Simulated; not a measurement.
# Be3Al3V: a trial structure relaxed

Where does this trial cell of Be3Al3V go when cell and atoms are let free?

Computed with an electronic-structure code (DFT PBE, scalar-relativistic, plane waves, PAW, unless a step's input says otherwise).

### Step 1. The starting structure

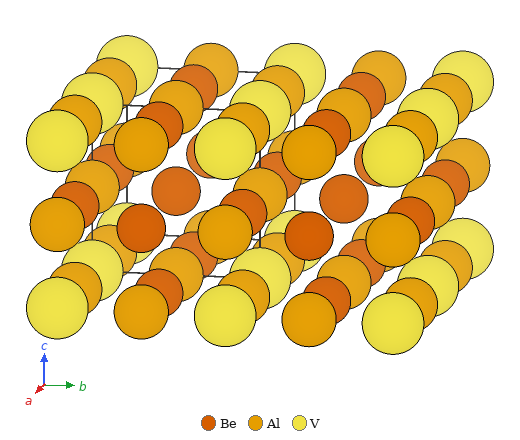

The starting structure, seen slightly off an axis (beryllium orange, aluminium amber, vanadium yellow). 2×2×1 cells are drawn. Atoms on the faces are drawn again on the opposite ones.

Structure file:

```
CELL_PARAMETERS angstrom
4.42256 0.00000 0.00000
0.00000 4.42256 0.00000
0.00000 0.00000 4.42256
ATOMIC_POSITIONS crystal
Be 0.00000 0.50000 0.50000
Be 0.50000 0.00000 0.50000
Be 0.50000 0.50000 0.00000
Al 0.50000 0.00000 0.00000
Al 0.00000 0.50000 0.00000
Al 0.00000 0.00000 0.50000
V 0.00000 0.00000 0.00000
```

Recipe of the guess: species swapped into a database cell of Ca3AsBr3 (Pm-3m, No. 221), with Al on the Ca sites, V on the As sites and Be on the Br sites. Lengths come from tabulated atomic sizes and are only a guess.

### Step 2. A first look at the guess

Input file input.yaml:

```yaml
crystal:
  lattice:
    - [4.42256226, 0.0, 0.0]
    - [0.0, 4.42256226, 0.0]
    - [0.0, 0.0, 4.42256226]
  atoms:
    - { symbol: Be, position: [0.0, 0.5, 0.5] }
    - { symbol: Be, position: [0.5, 0.0, 0.5] }
    - { symbol: Be, position: [0.5, 0.5, 0.0] }
    - { symbol: Al, position: [0.5, 0.0, 0.0] }
    - { symbol: Al, position: [0.0, 0.5, 0.0] }
    - { symbol: Al, position: [0.0, 0.0, 0.5] }
    - { symbol: V, position: [0.0, 0.0, 0.0], spin: 2.0 }
basis:
  ecutwfc: 420
kpoints:
  mp_grid: { grid: [4, 4, 4] }
hamiltonian:
  xc: pbe
scf:
  occupations: { method: gaussian, width: 0.1 }
  lower_state_search: "off"
output:
  forces: true
  stress: true
  eigenvalues: true
  populations: true
magnetization:
  spin_polarized: true
```

On the command line:

```
$ dft run input.yaml --threads 1 --pin off --max-ram 2048MiB --backend cpu --events-out ev --progress --plain --runs-dir out
```

The program printed, cut to the lines that bear on the results:

```text
Warning: RAYON_NUM_THREADS=1 ignored (pool sized by the plan → 1); use --threads N
[...]
Pseudopotentials: kind: paw
Pseudopotential: Be, paw, valence charge 2, recommended cutoff 420 eV (normal), Be.paw
Pseudopotential: Al, paw, valence charge 3, recommended cutoff 420 eV (normal), Al.paw
Pseudopotential: V, paw, valence charge 13, recommended cutoff 420 eV (normal), V.paw
Functional definition: PBE
[...]
Crystal: 7 atoms, lattice volume = 86.501 Å³
Basis set: ecut = 420 eV, 1743 PW (Γ), exchange–correlation on 60×60×60 points (8 copies of the dense FFT grid, shifted against one another)
Bands: 22, of which v1, the nominal top of the filled ones, is band 14 counted from 1 (13 counted from 0)
Symmetry: 48 space group operations
Space group: Pm-3m (ITA 221), of the structure as read, at distance tolerance 4.4e-5 Å
[...]
WARN: the starting moments were not kept: the SCF closed with an absolute magnetisation of 3.5e-6 μB, where they sum to 2 μB in size (1 site). That is at most 0.1 of that sum. Measured as dr2_m measures the in/out step, that magnetisation stands 1.9e-12 eV from none, at or under the [...]
  atom   2  Be     0.00000000    -0.00000000     0.00000000
  atom   3  Be     0.00000000     0.00000000     0.00000000
  atom   4  Al    -0.00000000    -0.00000000     0.00000000
  atom   5  Al     0.00000000     0.00000000     0.00000000
  atom   6  Al     0.00000000     0.00000000     0.00000000
  atom   7  V      0.00000000    -0.00000000    -0.00000000
[...]
--- Stress (GPa, compression-positive) ---
       34.344122      -0.000000       0.000000
       -0.000000      34.344122      -0.000000
        0.000000      -0.000000      34.344122
  P = ⅓ Tr σ = 34.3441 GPa (343.441 kbar)
--- Band table (eV; the first three rows and the last of 20) ---
[... band rows left out ...]
[...]
--- Löwdin populations: 7 sites ---
  site symbol       q [e]    m [muB]
     0     Be      0.5631    -0.0000
     1     Be      0.5631    -0.0000
     2     Be      0.5631    -0.0000
     3     Al      3.9768     0.0000
     4     Al      3.9768     0.0000
     5     Al      3.9768     0.0000
     6      V     12.9937    -0.0000
  spilling = 0.049522 (of n_electrons = 28.000000)
```

Run time: 5.4 s. Hardware: 1 thread of Arm Neoverse V1, shared host; peak memory 0.34 GiB.

Per atom:

| atom | Löwdin electrons |
| --- | --- |
| Be1 | 0.56 |
| Be2 | 0.56 |
| Be3 | 0.56 |
| Al4 | 3.98 |
| Al5 | 3.98 |
| Al6 | 3.98 |
| V7 | 12.99 |

The Löwdin counts miss 1.39 of the 28 electrons, which the atomic orbitals do not span, so they are no charges.

Read-out: pressure 34.3 GPa, largest force 0.00 eV/Å, gap on this mesh none (metal). A guess like this is first relaxed loosely on the coarse mesh.

(Part 1 of 3 ends here.)
